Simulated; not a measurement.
## The gap of GaS (P6_3/mmc): a ladder of methods and an error budget

Wanted: the gap of GaS (P6_3/mmc) by functionals, hybrids and G0W0, carried to the basis limit, with what remains uncertain.

Main program and level: unnamed code; density functionals, hybrids, G0W0, plane waves, PAW.

**What was measured.**

- Gap 3.05 eV: direct gap; 77 K; bulk crystal (earlier work) (quoted in “Vapor-liquid-solid growth of highly-mismatched semiconductor nanowires with high-fidelity van der Waals layer stacking”, 2022, arxiv:2211.03366).

- Gap 2.58 eV: indirect gap from Tauc plot; optical absorption, Tauc plot; 300 K; bulk crystal (layered crystal grown by chemical vapour transport with I2) (“Photoelectric Properties of GaS1−xSex (0 ≤ x ≤ 1) Layered Crystals”, 2024, pmc:11054839).

- Gap 2.52 eV: optical gap from photocurrent edge; photoconductivity spectroscopy; bulk crystal (thick flake, 300-350 nm, on Au electrodes) (“Growth and Liquid-Phase Exfoliation of GaSe1−xSx Crystals”, 2022, pmc:9605154).

Report form: the programs' logs are mostly left out.

In doubt: masses and optical values from hybrid runs of this build are listed as unsure (step 13), which bears on the screening that GW takes from such a start.

## (1) The starting structure

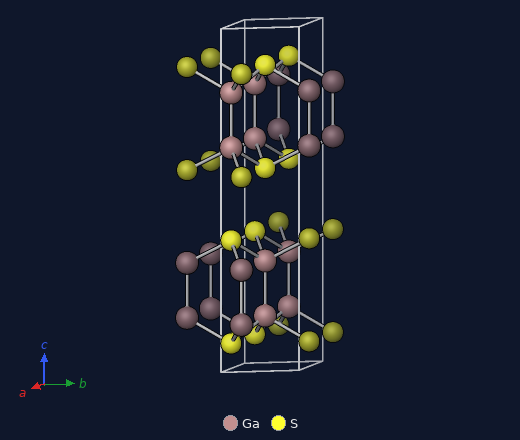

The cell as given, slightly off an axis (gallium pink, sulfur yellow). 2×1×1 cells are drawn. Some periodic images of atoms are drawn too.

The cell and positions come from the Crystallography Open Database and are kept as given unless a step says otherwise. The default PAW set here is soft_2. Its files were made with PBE.

## (2) PBE bands

Levels along a band path, at the cheap level, show where the edges lie and whether the meshes to come will hold them.

This step: DFT, PBE, plane waves, PAW.

Contents of input.yaml:

```yaml
crystal:
  lattice:
    - [3.585, 0.0, 0.0]
    - [-1.7925, 3.1047010726, 0.0]
    - [0.0, 0.0, 15.5]
  atoms:
    - { symbol: Ga, position: [0.3333333333, 0.6666666667, 0.17] }
    - { symbol: Ga, position: [0.6666666667, 0.3333333333, 0.67] }
    - { symbol: Ga, position: [0.3333333333, 0.6666666667, 0.33] }
    - { symbol: Ga, position: [0.6666666667, 0.3333333333, 0.83] }
    - { symbol: S, position: [0.3333333333, 0.6666666667, 0.6] }
    - { symbol: S, position: [0.6666666667, 0.3333333333, 0.1] }
    - { symbol: S, position: [0.3333333333, 0.6666666667, 0.9] }
    - { symbol: S, position: [0.6666666667, 0.3333333333, 0.4] }
kpoints:
  mp_grid: { grid: [12, 12, 2] }
  band_path:
    path:
      - [[0.0, 0.0, 0.0], [0.5, 0.0, 0.0], [0.33333333, 0.33333333, 0.0], [0.0, 0.0, 0.0], [0.0, 0.0, 0.5], [0.5, 0.0, 0.5], [0.33333333, 0.33333333, 0.5], [0.0, 0.0, 0.5]]
      - [[0.5, 0.0, 0.5], [0.5, 0.0, 0.0]]
      - [[0.33333333, 0.33333333, 0.5], [0.33333333, 0.33333333, 0.0]]
    npoints: 10
hamiltonian:
  xc: pbe
scf:
  occupations: { method: fermi_dirac, width: 0.02 }
  n_extra_bands: 6
output:
  eigenvalues: true
  write_density: true
  write_potential: true
  elf: true
  volumetric_format: npy
```

Command:

```sh
$ dft run input.yaml --threads 3 --pin off --max-ram 64512MiB --backend cuda --events-out ev --progress --plain --runs-dir out --devices 1 --max-vram 24GiB  # rebuilt from the run's record
```

It took 7.8 s on 1 × NVIDIA H100 80GB HBM3 (shared by 3 runs) with 3 threads of AMD EPYC 7R13 (Zen 3), shared host; peak memory 1.1 GiB; 11 s of CPU time.

This step gave:

| Property | Result |
| --- | --- |
| filled bands | 38 |
| gap | 1.577 eV |
| valence top at | Γ |
| conduction bottom at | M |
| least direct gap | 1.644 eV |

The gap is indirect, with the least direct gap 0.07 eV higher.

The electronic bands at the labelled points (eV, zero at the top of the highest nominally filled band):

```csv
point,band 35,band 36,band 37,band 38,band 39,band 40,band 41,band 42
Γ,-1.45,-1.43,-1.43,0.00,1.64,2.34,2.84,3.05
M,-2.58,-2.37,-2.19,-1.64,1.58,1.68,2.06,2.36
K,-2.37,-2.37,-1.95,-1.95,1.77,2.30,3.17,3.17
Γ,-1.45,-1.43,-1.43,0.00,1.64,2.34,2.84,3.05
A,-1.46,-1.46,-0.73,-0.73,2.08,2.08,2.93,2.93
L,-2.58,-2.58,-1.91,-1.91,1.78,1.78,2.04,2.04
H,-2.55,-2.55,-1.83,-1.83,2.00,2.00,3.06,3.06
A,-1.46,-1.46,-0.73,-0.73,2.08,2.08,2.93,2.93
jump to L,-2.58,-2.58,-1.91,-1.91,1.78,1.78,2.04,2.04
M,-2.58,-2.37,-2.19,-1.64,1.58,1.68,2.06,2.36
jump to H,-2.55,-2.55,-1.83,-1.83,2.00,2.00,3.06,3.06
K,-2.37,-2.37,-1.95,-1.95,1.77,2.30,3.17,3.17
```

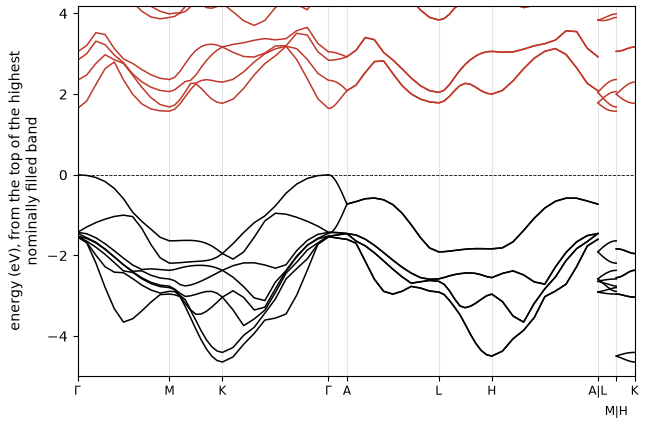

Electronic bands along the path; lines of filled and empty bands in two colours.

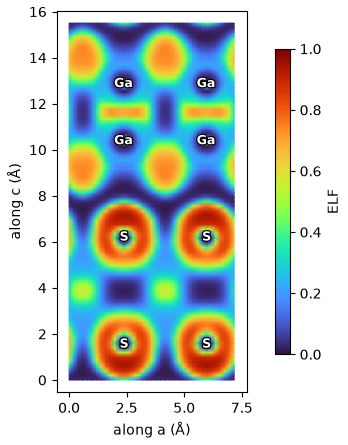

ELF in the ac plane at fractional y = 0.333, with atoms of Ga and S within 0.2 Å of it. It is the smooth field of the valence electrons, not physical close to the nuclei.

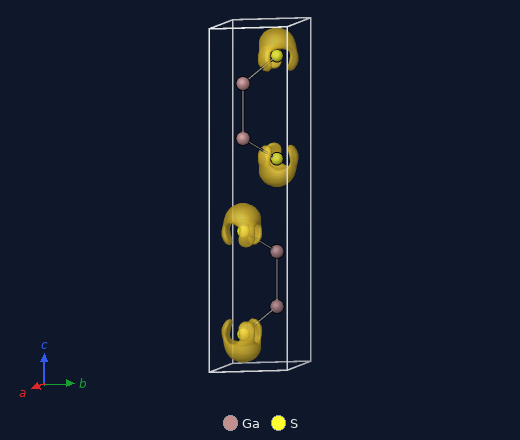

Surface of ELF = 0.85.

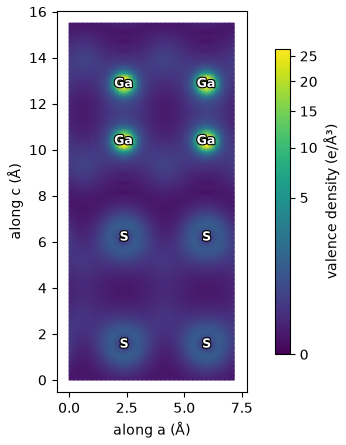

Valence density in the ac plane at fractional y = 0.333, with atoms of Ga and S within 0.2 Å of it. It is the smooth field of the valence electrons, not physical close to the nuclei. The colour scale is stretched toward low values.

## (3) LDA

Another semilocal functional, at almost no cost, to see the spread among them.

This step: DFT, LDA, plane waves, PAW.

Contents of input.yaml:

```yaml
crystal:
  lattice:
    - [3.585, 0.0, 0.0]
    - [-1.7925, 3.1047010726, 0.0]
    - [0.0, 0.0, 15.5]
  atoms:
    - { symbol: Ga, position: [0.3333333333, 0.6666666667, 0.17] }
    - { symbol: Ga, position: [0.6666666667, 0.3333333333, 0.67] }
    - { symbol: Ga, position: [0.3333333333, 0.6666666667, 0.33] }
    - { symbol: Ga, position: [0.6666666667, 0.3333333333, 0.83] }
    - { symbol: S, position: [0.3333333333, 0.6666666667, 0.6] }
    - { symbol: S, position: [0.6666666667, 0.3333333333, 0.1] }
    - { symbol: S, position: [0.3333333333, 0.6666666667, 0.9] }
    - { symbol: S, position: [0.6666666667, 0.3333333333, 0.4] }
kpoints:
  mp_grid: { grid: [12, 12, 2] }
  band_path:
    path:
      - [0.0, 0.0, 0.0]
      - [0.5, 0.0, 0.0]
      - [0.33333333, 0.33333333, 0.0]
      - [0.0, 0.0, 0.5]
      - [0.5, 0.0, 0.5]
      - [0.33333333, 0.33333333, 0.5]
    npoints: 1
hamiltonian:
  xc: lda
scf:
  occupations: { method: fixed }
  n_extra_bands: 6
output:
  eigenvalues: true
```

Wall time 10 s (1 × NVIDIA H100 80GB HBM3 (shared by 3 runs) with 3 threads); peak memory 0.96 GiB.

Numbers from this step:

| Property | Result |
| --- | --- |
| gap | 1.401 eV |
| valence top at | Γ |
| conduction bottom at | Γ |
| least direct gap | 1.401 eV |

The gap stands −0.18 eV against PBE, and the conduction bottom moves to Γ.

## (4) PBEsol

This step: DFT, PBEsol, plane waves, PAW.

input.yaml, as its differences from that of step 3:

```diff
@@ -26,3 +26,3 @@
 hamiltonian:
-  xc: lda
+  xc: pbesol
 scf:
```

Run time: 8.8 s. Hardware: 1 × NVIDIA H100 80GB HBM3 (shared by 3 runs) with 3 threads; peak memory 0.96 GiB.

Numbers from this step:

```yaml
gap: 1.463 eV
valence_top_at: Γ
conduction_bottom_at: M
least_direct_gap: 1.536 eV
```

The gap stands −0.11 eV against PBE.

## (5) PBE+SOC

The many-body steps leave out spin-orbit coupling, so its effect is taken from a two-component run, with twice the bands.

This step: DFT, PBE with spin-orbit coupling, plane waves, PAW.

input.yaml, as its differences from that of step 4:

```diff
@@ -26,6 +26,9 @@
 hamiltonian:
-  xc: pbesol
+  xc: pbe
 scf:
   occupations: { method: fixed }
-  n_extra_bands: 6
+  n_extra_bands: 12
+magnetization:
+  noncollinear: true
+  spin_orbit: true
 output:
```

Wall time 8.9 s (1 × NVIDIA H100 80GB HBM3 (shared by 3 runs) with 3 threads); peak memory 1.1 GiB.

Numbers from this step:

```yaml
gap: 1.575 eV
valence_top_at: Γ
conduction_bottom_at: M
least_direct_gap: 1.643 eV
```

The gap is that of PBE.

## (6) HSE06

HSE06 mixes in a quarter of exact exchange at short range. Exchange couples all pairs of k points, which makes a full band path dear, so levels are read on the mesh and at chosen points.

This step: DFT, HSE06, plane waves, PAW.

input.yaml, as its differences from that of step 5:

```diff
@@ -15,3 +15,3 @@
 kpoints:
-  mp_grid: { grid: [12, 12, 2] }
+  mp_grid: { grid: [6, 6, 2] }
   band_path:
@@ -26,9 +26,6 @@
 hamiltonian:
-  xc: pbe
+  xc: hse06
 scf:
   occupations: { method: fixed }
-  n_extra_bands: 12
-magnetization:
-  noncollinear: true
-  spin_orbit: true
+  n_extra_bands: 6
 output:
```

It took 30 s on 1 × NVIDIA H100 80GB HBM3 (shared by 3 runs) with 3 threads; peak memory 1.7 GiB; 60 s of CPU time.

Numbers from this step:

* gap: 2.275 eV
* valence top at: Γ
* conduction bottom at: M
* least direct gap: 2.634 eV

The gap stands +0.70 eV against PBE.

## (7) PBE0

PBE0 differs from HSE06 by long-range exchange, so the pair shows what that tail is worth.

This step: DFT, PBE0, plane waves, PAW.

input.yaml, as its differences from that of step 6:

```diff
@@ -26,3 +26,3 @@
 hamiltonian:
-  xc: hse06
+  xc: pbe0
 scf:
@@ -32 +32,5 @@
   eigenvalues: true
+  write_density: true
+  write_potential: true
+  elf: true
+  volumetric_format: npy
```

The job ended after 26 s (1 × NVIDIA H100 80GB HBM3 (shared by 3 runs) with 3 threads; peak memory 1.7 GiB).

Numbers from this step:

| Item | Value |
| --- | --- |
| gap | 2.962 eV |
| valence top at | Γ |
| conduction bottom at | M |
| least direct gap | 3.299 eV |

The gap stands +1.39 eV against PBE.

## (8) DDH-PBE0

Here the share of exact exchange is set once to one over ε∞ of the semilocal ground state, the screening that GW applies at long range.

This step: DFT, dielectric-dependent PBE0 (fraction 1/eps_inf of PBE), plane waves, PAW.

input.yaml, as its differences from that of step 7:

```diff
@@ -14,2 +14,3 @@
     - { symbol: S, position: [0.6666666667, 0.3333333333, 0.4] }
+  host: atoms
 kpoints:
@@ -26,3 +27,6 @@
 hamiltonian:
-  xc: pbe0
+  xc:
+    exchange: pbe
+    correlation: pbe
+    exx: { coeff: inverse_dielectric }
 scf:
```

Elapsed: 66 s, on 1 × NVIDIA H100 80GB HBM3 (shared by 3 runs) with 3 threads; peak memory 2.6 GiB; 2.5 min of CPU time.

Numbers from this step:

```
gap                     : 2.418 eV
valence top at          : Γ
conduction bottom at    : M
least direct gap        : 2.643 eV
exact-exchange fraction : 0.1540
```

The gap stands +0.84 eV against PBE; the share of exchange is 0.154, one over an ε∞ of 6.5.

## (9) Dielectric tensor

The response to a uniform field gives ε∞, a yardstick for the screening that GW builds on its mesh.

This step: dielectric response by perturbation theory, PBE, plane waves, PAW.

Contents of input.yaml:

```yaml
crystal:
  lattice:
    - [3.585, 0.0, 0.0]
    - [-1.7925, 3.1047010726, 0.0]
    - [0.0, 0.0, 15.5]
  atoms:
    - { symbol: Ga, position: [0.3333333333, 0.6666666667, 0.17] }
    - { symbol: Ga, position: [0.6666666667, 0.3333333333, 0.67] }
    - { symbol: Ga, position: [0.3333333333, 0.6666666667, 0.33] }
    - { symbol: Ga, position: [0.6666666667, 0.3333333333, 0.83] }
    - { symbol: S, position: [0.3333333333, 0.6666666667, 0.6] }
    - { symbol: S, position: [0.6666666667, 0.3333333333, 0.1] }
    - { symbol: S, position: [0.3333333333, 0.6666666667, 0.9] }
    - { symbol: S, position: [0.6666666667, 0.3333333333, 0.4] }
kpoints:
  mp_grid: { grid: [6, 6, 2] }
hamiltonian:
  xc: pbe
scf:
  occupations: { method: fixed }
dielectric: {}
```

Wall time 68 s (1 × NVIDIA H100 80GB HBM3 (shared by 3 runs) with 3 threads); peak memory 4.7 GiB.

This step gave:

```yaml
stated_error_of_eps_infinity: 0.045
```

One over ε∞ averages 0.16, under the quarter of exact exchange in PBE0, which by this rule of thumb may open the gap too far.

High-frequency dielectric tensor:

```
6.98 0.00 0.00
0.00 6.98 0.00
0.00 0.00 5.54
```

## (10) G0W0, 6×6×2 mesh, 210 empty bands, screening to 66 eV

Now the one-shot GW correction: screening in the RPA, then the self-energy of the levels asked for.

This step: G0W0 on PBE, plane waves, PAW.

input.yaml, as its differences from that of step 9:

```diff
@@ -20,2 +20,7 @@
   occupations: { method: fixed }
-dielectric: {}
+gw:
+  n_empty_bands: 210
+  ecut_chi: 66
+  qp_bands: [v2, c2]
+  qp_kpoints: band_edges
+  screening: { model: contour_deformation }
```

Run time: 16 s. Hardware: 1 × NVIDIA H100 80GB HBM3 (shared by 3 runs) with 3 threads; peak memory 1.4 GiB.

Numbers from this step:

```yaml
bands_summed: 248
rpa_eps_infinity_on_this_mesh_eigenvalues: 5.330, 6.858, 6.858
plane_waves_in_the_screening_matrix: 219
g0w0_gap_on_the_mesh: 2.243 eV
k_of_the_valence_top: 0, 0, 0
k_of_the_conduction_bottom: 0, -0.5, 0
starting_gap_on_the_mesh: 1.576 eV
least_direct_g0w0_gap_on_the_computed_points: 2.736 eV
```

The gap on the mesh goes from 1.58 eV to 2.24 eV, a correction of +0.67 eV. Between the two edge states, bare exchange in place of the xc potential would open the gap by 5.72 eV, and correlation takes back 5.06 eV.

## (11) G0W0, 6×6×2 mesh, 594 empty bands, screening to 132 eV

Another rung: the empty bands reach about as high as the screening cutoff, so the two stay in balance.

input.yaml, as its differences from that of step 10:

```diff
@@ -21,4 +21,4 @@
 gw:
-  n_empty_bands: 210
-  ecut_chi: 66
+  n_empty_bands: 594
+  ecut_chi: 132
   qp_bands: [v2, c2]
```

Run time: 39 s. Hardware: 1 × NVIDIA H100 80GB HBM3 (shared by 3 runs) with 3 threads; peak memory 2.5 GiB.

Numbers from this step:

```yaml
bands_summed: 632
rpa_eps_infinity_on_this_mesh_eigenvalues: 5.327, 6.817, 6.817
plane_waves_in_the_screening_matrix: 611
g0w0_gap_on_the_mesh: 2.393 eV
k_of_the_valence_top: 0, 0, 0
k_of_the_conduction_bottom: 0, -0.5, 0
starting_gap_on_the_mesh: 1.576 eV
least_direct_g0w0_gap_on_the_computed_points: 2.723 eV
```

Against the run with 6×6×2 mesh, 210 empty bands, screening to 66 eV, the gap moves by +0.15 eV.

## (12) G0W0, 6×6×2 mesh, 1278 empty bands, screening to 220 eV

input.yaml, as its differences from that of step 11:

```diff
@@ -21,4 +21,4 @@
 gw:
-  n_empty_bands: 594
-  ecut_chi: 132
+  n_empty_bands: 1278
+  ecut_chi: 220.0
   qp_bands: [v2, c2]
```

Run time: 85 s. Hardware: 1 × NVIDIA H100 80GB HBM3 (shared by 3 runs) with 3 threads; peak memory 5.7 GiB; 2.8 min of CPU time.

Numbers from this step:

```
bands summed                                 : 1316
RPA ε∞ on this mesh (eigenvalues)            : 5.329, 6.815, 6.815
plane waves in the screening matrix          : 1327
q-points in the mesh                         : 72
G0W0 gap on the mesh                         : 2.458 eV
k of the valence top                         : 0, 0, 0
k of the conduction bottom                   : 0, -0.5, 0
starting gap on the mesh                     : 1.576 eV
Z at the valence top                         : 0.7639
Z at the conduction bottom                   : 0.7940
least direct G0W0 gap on the computed points : 2.663 eV
```

Against the run with 6×6×2 mesh, 594 empty bands, screening to 132 eV, the gap moves by +0.07 eV.

Limits: finite bands, cutoff and mesh; no spin-orbit coupling. v1 is the top filled band, c1 the lowest empty one. Levels before and after the correction, in eV, zero at the valence-band top of each column:

```
           conduction bottom  valence top
Kohn-Sham               1.58         0.00
     G0W0               2.46         0.00
```

```
                   level  occupation  energy (eV)
Kohn-Sham           Γ v2           2       -1.425
Kohn-Sham           Γ v1           2        0.000
Kohn-Sham           Γ c1           0        1.643
Kohn-Sham           Γ c2           0        2.342
Kohn-Sham  (0 -0.5 0) v2           2       -2.191
Kohn-Sham  (0 -0.5 0) v1           2       -1.637
Kohn-Sham  (0 -0.5 0) c1           0        1.576
Kohn-Sham  (0 -0.5 0) c2           0        1.680
     G0W0           Γ v2           2       -1.444
     G0W0           Γ v1           2        0.000
     G0W0           Γ c1           0        2.663
     G0W0           Γ c2           0        3.427
     G0W0  (0 -0.5 0) v2           2       -2.288
     G0W0  (0 -0.5 0) v1           2       -1.726
     G0W0  (0 -0.5 0) c1           0        2.458
     G0W0  (0 -0.5 0) c2           0        2.709
```

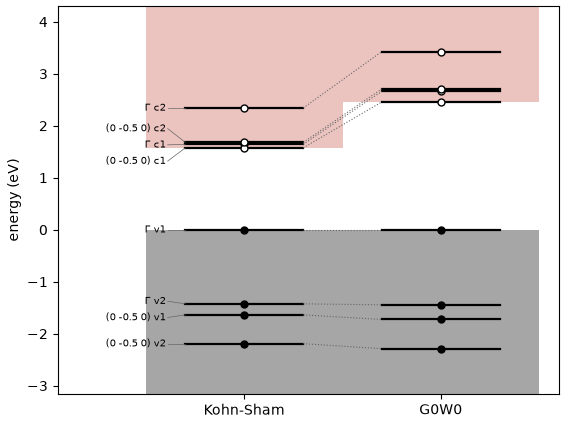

Levels before and after the correction. Shaded: valence and conduction bands. Filled marks are occupied levels, open marks empty ones.

The parts of the quasiparticle energy at the two band edges (eV; QP = start + Σx + Σc − Vxc):

```
       run               edge  start      Σx     Σc     Vxc     Z    QP
 248 bands        valence top   6.35  -17.55   1.68  -15.52  0.77  6.01
 248 bands  conduction bottom   7.93   -8.09  -3.38  -11.79  0.80  8.25
 632 bands        valence top   6.35  -17.55   1.35  -15.52  0.76  5.67
 632 bands  conduction bottom   7.93   -8.09  -3.56  -11.79  0.79  8.07
1316 bands        valence top   6.35  -17.55   1.19  -15.52  0.76  5.52
1316 bands  conduction bottom   7.93   -8.09  -3.65  -11.79  0.79  7.98
```

## (13) G0W0@HSE06, 6×6×2 mesh, 1278 empty bands, screening to 220 eV

One-shot GW remembers its start. Another functional's orbitals and levels show by how much.

This step: G0W0 on HSE06, plane waves, PAW.

input.yaml, as its differences from that of step 12:

```diff
@@ -17,3 +17,3 @@
 hamiltonian:
-  xc: pbe
+  xc: hse06
 scf:
```

Run time: 6.4 min. Hardware: 1 × NVIDIA H100 80GB HBM3 (shared by 3 runs) with 3 threads; peak memory 6.3 GiB; 8.3 min of CPU time.

This step gave:

| Property | Result |
| --- | --- |
| bands summed | 1316 |
| RPA ε∞ on this mesh (eigenvalues) | 4.344, 5.443, 5.443 |
| plane waves in the screening matrix | 1327 |
| G0W0 gap on the mesh | 2.802 eV |
| k of the valence top | 0, 0, 0 |
| k of the conduction bottom | 0, -0.5, 0 |
| starting gap on the mesh | 2.275 eV |
| least direct G0W0 gap on the computed points | 3.140 eV |

Against the run with 6×6×2 mesh, 1278 empty bands, screening to 220 eV on PBE, the gap moves by +0.34 eV, while the start moved by +0.70 eV.

## (14) G0W0@PBE, 6×6×2 mesh, 1278 empty bands, screening to 220 eV, plasmon pole

A plasmon pole stands in for the full frequency dependence of the screening; this run shows what that costs in accuracy.

This step: G0W0 on PBE, plane waves, PAW.

input.yaml, as its differences from that of step 13:

```diff
@@ -17,3 +17,3 @@
 hamiltonian:
-  xc: hse06
+  xc: pbe
 scf:
@@ -25,2 +25,2 @@
   qp_kpoints: band_edges
-  screening: { model: contour_deformation }
+  screening: { model: godby_needs }
```

Elapsed: 3.2 min, on 1 × NVIDIA H100 80GB HBM3 (shared by 3 runs) with 3 threads; peak memory 10 GiB; 6.4 min of CPU time.

Numbers from this step:

```
bands summed                                 : 1316
plasmon-pole fit frequency                   : 24.65 eV
RPA ε∞ on this mesh (eigenvalues)            : 5.329, 6.815, 6.815
plane waves in the screening matrix          : 1327
G0W0 gap on the mesh                         : 2.435 eV
k of the valence top                         : 0, 0, 0
k of the conduction bottom                   : 0, -0.5, 0
starting gap on the mesh                     : 1.576 eV
least direct G0W0 gap on the computed points : 2.717 eV
```

Against the run with 6×6×2 mesh, 1278 empty bands, screening to 220 eV, the gap moves by −0.02 eV.

(Continued in part 2 of 2.)

[Paths, hosts, dates, memory and timing lines, banners, echoed tables and standing remarks are left out of the program output.]

[Logs are printed without paths, hosts, clocks, repeated set-up lines and the standing remarks that a program may print on its own settings, such as how far it seeks lower states.]

[Runs of the session that timed out or met a known fault of the program may be left out.]

[Cells called generated may have been cut or substituted from an entry of the Crystallography Open Database or the Materials Project.]

[Hosts, paths, dates, database ids (printed as entryN), source tags and the programs' standing remarks are cut or masked in the printed files.]
